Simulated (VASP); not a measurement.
# NbAs: zone-centre modes as displacements

NbAs, tetragonal, space group I4₁md (No. 109); a = 3.473 Å and c = 11.752 Å. Drawn are two of the zone-centre modes. The arrows give direction and relative size of each atom's displacement. Modes computed with PBE in VASP (10 × 10 × 10 k-points), at the computed lattice constants.

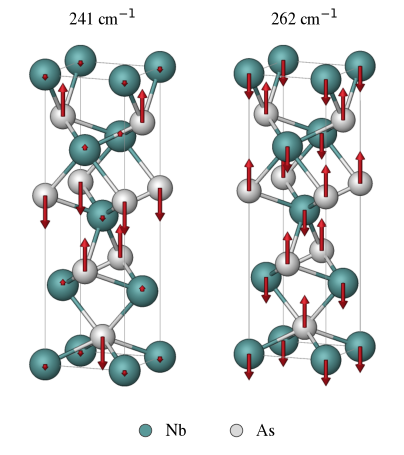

The mode at 241 cm⁻¹: As has 96 % of the kinetic energy. The mode at 262 cm⁻¹: As has 55 % of the kinetic energy.

Measured cost: 16 min on 8 MPI ranks of AMD EPYC 7R43 (Zen 3), shared host (VASP, DFPT phonons, PBE, NbAs, 4 atoms, k-mesh 10×10×10, cutoff 450 eV).
